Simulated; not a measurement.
# Single-point calculation of Cu3Sn2

- system: Cu3Sn2 (10 atoms in the cell)
- method: DFT PBE, scalar-relativistic, plane waves, PAW, no spin polarisation

The structure was made by a generator, so it may or may not be a known phase. Figures and captions count atoms from 1; the log counts them from 0 in places.

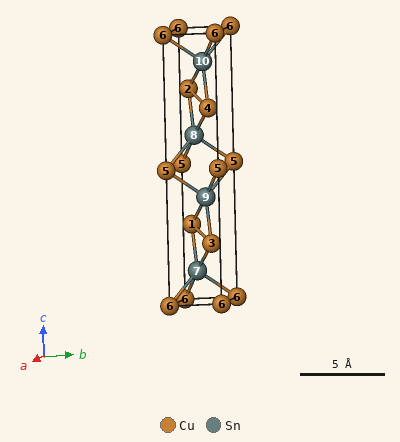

*The structure as given in the input (ball-and-stick view of the cell of the calculation, seen slightly off an axis; atoms are numbered from 1 in the order of the input).*

The input
```yaml
crystal:
  lattice:
    - [-2.3308063978, 2.2934471676, -0.1445357151]
    - [-2.3308063978, -2.2934471676, -0.1445357151]
    - [-2.9778433888, 0.0, 16.3328320633]
  atoms:
    - { symbol: Cu, position: [0.2347126103, 0.2347126103, 0.2809066795] }
    - { symbol: Cu, position: [0.2347126103, 0.2347126103, 0.7809066795] }
    - { symbol: Cu, position: [0.7652873897, 0.7652873897, 0.2190933205] }
    - { symbol: Cu, position: [0.7652873897, 0.7652873897, 0.7190933205] }
    - { symbol: Cu, position: [0.0, 0.0, 0.5] }
    - { symbol: Cu, position: [1.0, 1.0, 1.0] }
    - { symbol: Sn, position: [0.3595161877, 0.3595161877, 0.1115290171] }
    - { symbol: Sn, position: [0.3595161877, 0.3595161877, 0.6115290171] }
    - { symbol: Sn, position: [0.6404838123, 0.6404838123, 0.3884709829] }
    - { symbol: Sn, position: [0.6404838123, 0.6404838123, 0.8884709829] }
basis:
  ecutwfc: 420
kpoints:
  mp_grid: { grid: [6, 6, 2] }
hamiltonian:
  xc: pbe
scf:
  occupations: { method: gaussian, width: 0.2 }
  lower_state_search: "off"
output:
  forces: true
  stress: true
  eigenvalues: true
```

Run on 1 thread of Intel Xeon (Granite Rapids), 192 GiB of memory available, shared host.

Command:
```bash
dft run input.yaml --threads 1 --pin off --max-ram 2560MiB --backend cpu --events-out ev --progress --plain --runs-dir out
```

Output
```
Engine: dft, x86_64-unknown-linux-gnu
Pseudopotentials: kind: paw
Pseudopotential: Cu, paw, valence charge 19, recommended cutoff 420 eV (normal), Cu.paw
Pseudopotential: Sn, paw, valence charge 14, recommended cutoff 420 eV (normal), Sn.paw
Functional definition: PBE
  parameter kappa = 0.804
  parameter beta = 0.06672455060314922
  exchange = pbe_x(kappa = kappa, mu = beta*pi^2/3)
  correlation = pbe_c(beta = beta)
Crystal: 10 atoms, lattice volume = 176.591 Å³
Basis set: ecut = 420 eV, 3489 PW (Γ), exchange–correlation on 48×48×240 points (8 copies of the dense FFT grid, shifted against one another)
Bands: 102, of which v1, the nominal top of the filled ones, is band 85 counted from 1 (84 counted from 0)
Symmetry: 8 space group operations
Space group: C2/m (ITA 12), of the structure as read, at distance tolerance 5.6e-5 Å
k-points: 26 of 72
Non-local potential: Cu, projectors of the file, l = 0: 3, l = 1: 2, l = 2: 3, l = 3: 1
Non-local potential: Sn, projectors of the file, l = 0: 2, l = 1: 2, l = 2: 2, l = 3: 2
PAW form: soft (Blöchl's): semilocal exchange-correlation on the pseudo side does not see the compensation charge
PAW one-centre angular grid: Cu, 590 points (default); XC on 64 Gauss nodes
PAW one-centre angular grid: Sn, 590 points (default); XC on 64 Gauss nodes
Initial density: superposition of atomic densities (neutral atoms: chi_scale 0, normalization atom), corrected by the library's trained network
Initial wavefunctions: pseudopotential atomic-orbital guess
Functional: x = pbe(κ = 0.804, μ = 0.2195149727645171), c = pbe(β = 0.06672455060314922)
SCF iter   1: F=—  HF=-63846.393910 eV  |F-HF|=—  |Δ(HF+E_count)|=         —  Δρ=3.01e-3  dr2=1.94e-2  ethr=1.77e-3  ⟨swp⟩=5.9  Hψ=9813  notcnv=0  defer=17
preconditioner: auto → Kerker (q_TF=auto, 2.711 Å⁻¹)  [metal: Δε(μ)=0.025 eV  Ē_g=13.747 eV  σ=0.200 eV  W_gap=0.07  n_scr=58 (ndim 8)  ℏωp=30.9 eV  f_vac=0.000  D(μ)=3.39/eV (n_scr^D=8)]
SCF iter   2: F=—  HF=-63846.393232 eV  |F-HF|=—  |Δ(HF+E_count)|=   6.78e-4  Δρ=1.17e-3  dr2=6.71e-3  ethr=1.14e-5  ⟨swp⟩=2.0  Hψ=3994  notcnv=0  defer=17
SCF iter   3: F=—  HF=-63846.392784 eV  |F-HF|=—  |Δ(HF+E_count)|=   4.48e-4  Δρ=9.24e-4  dr2=3.58e-3  ethr=3.95e-6  ⟨swp⟩=2.3  Hψ=3015  notcnv=0  defer=17
SCF iter   4: F=—  HF=-63846.392376 eV  |F-HF|=—  |Δ(HF+E_count)|=   4.08e-4  Δρ=1.95e-4  dr2=4.01e-4  ethr=2.11e-6  ⟨swp⟩=2.0  Hψ=2737  notcnv=0  defer=17
SCF iter   5: F=—  HF=-63846.392349 eV  |F-HF|=—  |Δ(HF+E_count)|=   2.67e-5  Δρ=1.26e-4  dr2=4.03e-5  ethr=2.36e-7  ⟨swp⟩=2.1  Hψ=3242  notcnv=0  defer=17
SCF iter   6: F=—  HF=-63846.392382 eV  |F-HF|=—  |Δ(HF+E_count)|=   3.28e-5  Δρ=3.00e-5  dr2=5.28e-6  ethr=2.37e-8  ⟨swp⟩=2.2  Hψ=3508  notcnv=0  defer=17
SCF iter   7: F=—  HF=-63846.392382 eV  |F-HF|=—  |Δ(HF+E_count)|=   1.82e-7  Δρ=2.40e-5  dr2=1.30e-6  ethr=3.11e-9  ⟨swp⟩=2.0  Hψ=3381  notcnv=0  defer=17
SCF iter   8: F=-63846.392382 eV  HF=-63846.392382 eV  |F-HF|=8.81e-8  |Δ(HF+E_count)|=   1.50e-7  Δρ=8.54e-6  dr2=7.91e-8  ethr=5.88e-11  ⟨swp⟩=9.1  Hψ=12612  notcnv=0
SCF 1 converged in 8 iterations: F = -63846.392382 eV  dr2 = 7.91e-8
  greatest PAW one-centre occupation: 1.000 electrons in one spin orbital (limit 2), on the Cu atom at site 5 (counted from 0), in its partial waves of l = 0
SCF converged after 8 iterations
Free energy (F): -63846.392382 eV
Harris-Foulkes:  -63846.392382 eV  (|F-HF|=8.81e-8)
Internal energy: -63846.324067 eV  (E = F + TS)
E sigma→0 (E₀):  -63846.358224 eV
Entropy (-TS):   -0.068315 eV (-6.831 meV/atom)
Fermi energy:    13.716288 eV
--- Per-component energies (eV) ---
  E_band       = -2708.044878
  E_kinetic    = 2546.848887
  E_local      = -33065.289983  (includes V_loc(G=0)·N_el)
  E_nonlocal   = 2237.823885
  E_hartree    = 15413.269762
  E_xc         = -2062.861354
  E_vxc        = -1071.403159  (∫ρ·V_xc dr)
  E_paw        = -26549.942470  (= ΣΔE_a)
  E_vpaw       = -4182.571456  (= ΣTr[D̂ρ^β])
  E_aug_tail   = 0.001592  (compensation charges beyond the density's cutoff)
  E_ewald      = -22366.174386
  E_smearing   = -0.068315  (= −TS)
  E_closure    = 0.000000  (closes the sum)
  Σ components = -63846.392382   (vs F -63846.392382, Δ=0.00e0)
--- Forces (eV/Å), atoms counted from 1 ---
  atom   1  Cu    -0.01440858     0.00000000    -0.01828290
  atom   2  Cu    -0.01440858     0.00000000    -0.01828290
  atom   3  Cu     0.01440858    -0.00000000     0.01828290
  atom   4  Cu     0.01440858    -0.00000000     0.01828290
  atom   5  Cu     0.00000000    -0.00000000     0.00000000
  atom   6  Cu     0.00000000    -0.00000000     0.00000000
  atom   7  Sn    -0.01020298    -0.00000000     0.00298488
  atom   8  Sn    -0.01020298    -0.00000000     0.00298488
  atom   9  Sn     0.01020298     0.00000000    -0.00298488
  atom  10  Sn     0.01020298     0.00000000    -0.00298488
  max |Σ_I F_I| component: 6.94e-17 eV/Å
--- Stress (GPa, compression-positive) ---
       -0.114189      -0.000000      -0.791048
       -0.000000      -0.091562      -0.000000
       -0.791048      -0.000000       1.019359
  P = ⅓ Tr σ = 0.2712 GPa (2.712 kbar)
--- Band table (eV; the first three rows and the last of 26) ---
  k-point 0: bands = ["-99.1674", "-99.1674", "-99.1568", "-99.1567", "-99.0370", "-99.0370", "-56.5841", "-56.5841", "-56.5683", "-56.5683", "-56.5596", "-56.5596", "-56.5359", "-56.5359", "-56.5080", "-56.5080", "-56.4999", "-56.4999", "-56.4983", "-56.4983", "-56.4102", "-56.4102", "-56.3667", "-56.3667", "-8.0180", "-8.0178", "-8.0175", "-8.0173", "-7.8912", "-7.8907", "-7.8698", "-7.8692", "-7.8157", "-7.8156", "-7.8134", "-7.8132", "-7.8020", "-7.8018", "-7.8003", "-7.8002", "-7.7991", "-7.7990", "-7.7980", "-7.7980", "2.6491", "3.1128", "3.1999", "4.0397", "6.3614", "8.0355", "8.2629", "9.4999", "9.5004", "9.7543", "10.1032", "10.1408", "10.1415", "10.2372", "10.3672", "10.3747", "10.5185", "10.5692", "10.5986", "10.6073", "10.6439", "10.6475", "10.6804", "10.6881", "10.7037", "10.7998", "10.8035", "10.8540", "10.9205", "11.0101", "11.0438", "11.0641", "11.1688", "11.1715", "11.2181", "11.5971", "11.5974", "12.5737", "14.0872", "16.4688", "16.6791", "17.1835", "17.2712", "17.5030", "17.5544", "17.6054", "18.4056", "18.5603", "19.3107", "19.8076", "19.9706", "20.7428", "20.8385", "21.1568", "21.2292", "21.3633", "21.4015", "21.4282"]
  k-point 1: bands = ["-99.1674", "-99.1674", "-99.1567", "-99.1567", "-99.0370", "-99.0370", "-56.5841", "-56.5841", "-56.5683", "-56.5683", "-56.5596", "-56.5596", "-56.5359", "-56.5359", "-56.5080", "-56.5080", "-56.4999", "-56.4999", "-56.4983", "-56.4983", "-56.4102", "-56.4102", "-56.3667", "-56.3667", "-8.0179", "-8.0179", "-8.0174", "-8.0174", "-7.8910", "-7.8910", "-7.8695", "-7.8695", "-7.8157", "-7.8157", "-7.8133", "-7.8133", "-7.8019", "-7.8019", "-7.8003", "-7.8003", "-7.7990", "-7.7990", "-7.7980", "-7.7980", "2.7788", "2.7788", "3.6973", "3.6973", "6.9450", "6.9450", "9.2909", "9.2909", "9.5001", "9.5001", "10.1411", "10.1411", "10.1904", "10.1904", "10.3709", "10.3709", "10.5420", "10.5420", "10.6020", "10.6020", "10.6534", "10.6534", "10.6636", "10.6636", "10.7650", "10.7650", "10.8301", "10.8301", "10.9396", "10.9396", "11.0635", "11.0635", "11.1702", "11.1702", "11.5968", "11.5968", "11.6885", "11.6885", "15.4976", "15.4976", "16.8470", "16.8470", "17.0250", "17.0250", "18.0650", "18.0650", "18.0893", "18.0893", "20.1925", "20.1925", "20.5191", "20.5191", "20.5197", "20.5198", "21.4083", "21.4083", "21.7118", "21.7118"]
  k-point 2: bands = ["-99.1667", "-99.1667", "-99.1574", "-99.1574", "-99.0370", "-99.0370", "-56.5849", "-56.5849", "-56.5716", "-56.5716", "-56.5536", "-56.5536", "-56.5337", "-56.5337", "-56.5108", "-56.5108", "-56.5006", "-56.5006", "-56.5000", "-56.5000", "-56.4104", "-56.4104", "-56.3668", "-56.3668", "-7.9873", "-7.9871", "-7.9868", "-7.9866", "-7.8741", "-7.8739", "-7.8524", "-7.8518", "-7.8305", "-7.8303", "-7.8258", "-7.8254", "-7.8179", "-7.8177", "-7.8154", "-7.8154", "-7.8014", "-7.8013", "-7.7988", "-7.7987", "3.0494", "3.4712", "3.6203", "4.3847", "6.7922", "8.2537", "8.5944", "9.5498", "9.5603", "9.7450", "10.0237", "10.0246", "10.0343", "10.2549", "10.3581", "10.3847", "10.4791", "10.4829", "10.5154", "10.5248", "10.5479", "10.5674", "10.7158", "10.7305", "10.7531", "10.7824", "10.8608", "10.8981", "10.9665", "10.9964", "11.0389", "11.1440", "11.2309", "11.2424", "11.3361", "11.5343", "11.5389", "12.9425", "13.8436", "14.0418", "14.7005", "15.0514", "15.3194", "17.1162", "17.6891", "17.8154", "17.8720", "18.0581", "18.3136", "18.8746", "20.0258", "20.2947", "20.7244", "21.2389", "21.3870", "21.6243", "21.7719", "22.1638"]
  k-point 25: bands = ["-99.1625", "-99.1625", "-99.1613", "-99.1613", "-99.0368", "-99.0368", "-56.5812", "-56.5812", "-56.5737", "-56.5737", "-56.5667", "-56.5667", "-56.5404", "-56.5404", "-56.5050", "-56.5050", "-56.5005", "-56.5005", "-56.4951", "-56.4951", "-56.4122", "-56.4122", "-56.3679", "-56.3679", "-7.9484", "-7.9484", "-7.9458", "-7.9458", "-7.8752", "-7.8752", "-7.8739", "-7.8739", "-7.8735", "-7.8735", "-7.8636", "-7.8636", "-7.7784", "-7.7784", "-7.7599", "-7.7599", "-7.7180", "-7.7180", "-7.7179", "-7.7179", "7.7317", "7.7317", "8.1473", "8.1473", "9.3002", "9.3002", "9.4526", "9.4526", "9.4608", "9.4608", "9.8662", "9.8662", "9.9456", "9.9456", "10.3326", "10.3326", "10.3345", "10.3345", "10.5672", "10.5672", "10.6444", "10.6444", "10.7390", "10.7390", "10.9307", "10.9307", "11.0921", "11.0921", "11.1162", "11.1162", "11.1548", "11.1548", "11.2010", "11.2010", "11.2217", "11.2217", "11.9512", "11.9512", "12.8118", "12.8118", "12.9096", "12.9096", "13.9743", "13.9743", "14.4175", "14.4175", "14.7762", "14.7762", "15.4697", "15.4697", "15.5667", "15.5667", "16.1062", "16.1062", "17.2485", "17.2485", "18.5319", "18.5319"]
```

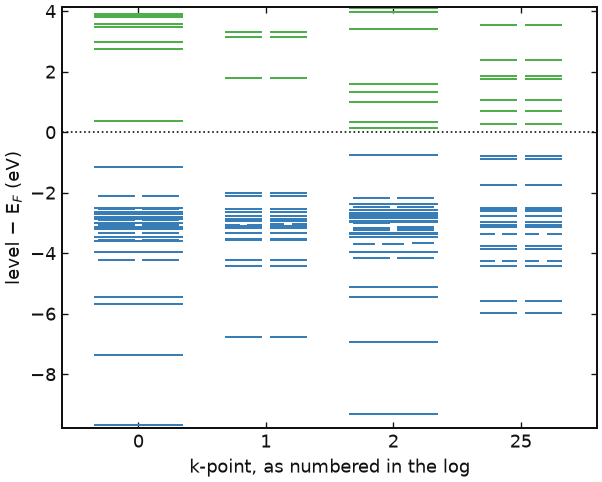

*Kohn–Sham levels near the Fermi level (dotted) at the few k-points that the log prints; levels within 0.02 eV of each other stand side by side.*

The system is metallic on the full mesh.

Results in brief

| quantity | value |
| --- | --- |
| outcome | converged |
| space group (tolerance 0.01 Å) | C2/m (12) |
| electrons treated | 170 |
| free energy | −63846.3924 eV |
| Fermi energy | 13.716 eV |
| gap on the k-point mesh | none (metallic) |
| pressure | 0.27 GPa |
| largest force (length of the vector) | 0.023 eV/Å |
| wall time | 14 s |
| peak memory | 0.69 GiB |
